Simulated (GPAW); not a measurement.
# GaP: how losses change with momentum transfer

GaP, cubic, space group F4̄3m (No. 216); a = 5.451 Å. GPAW computed the loss function with PBE in the random-phase approximation, with local fields, on 15 × 15 × 15 k-points and with Lorentzian lines of 0.40 eV full width. Each curve belongs to one momentum that the fast electron hands over, and is widened by a Gaussian of 0.8 eV, much as a spectrometer would do.

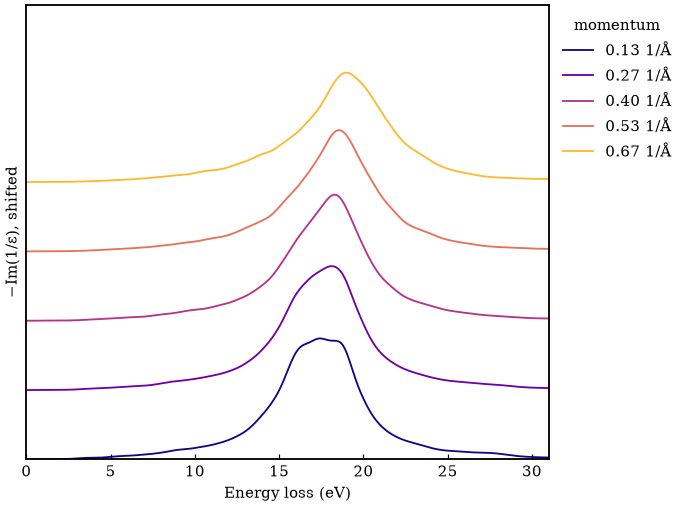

| momentum (1/Å) | highest point (eV) | its height |
| --- | --- | --- |
| 0.13 | 17.4 | 3.16 |
| 0.27 | 18.1 | 3.23 |
| 0.40 | 18.3 | 3.29 |
| 0.53 | 18.6 | 3.16 |
| 0.67 | 19.0 | 2.86 |

The highest point moves up with momentum, from 17.4 to 19.0 eV. The momentum points along a body diagonal of the cube.

The run also holds a curve at 0.80 1/Å, not shown here.

Measured cost of this study's runs, whether or not they are used above (GPAW, PBE, GaP, 2 atoms, cutoff 500 eV), all on 1 thread of Arm Neoverse V1, shared host:

| run | k-mesh | local-field cutoff | wall time |
| --- | --- | --- | --- |
| SCF | 8×8×8 | – | 4.3 s |
| states at fixed density | 15×15×15 | – | 1.8 min |
| loss spectrum | 15×15×15 | 60 eV | 1.8 min |

Each time is that of one step. Some steps read the files of earlier runs, which need not all be listed here.
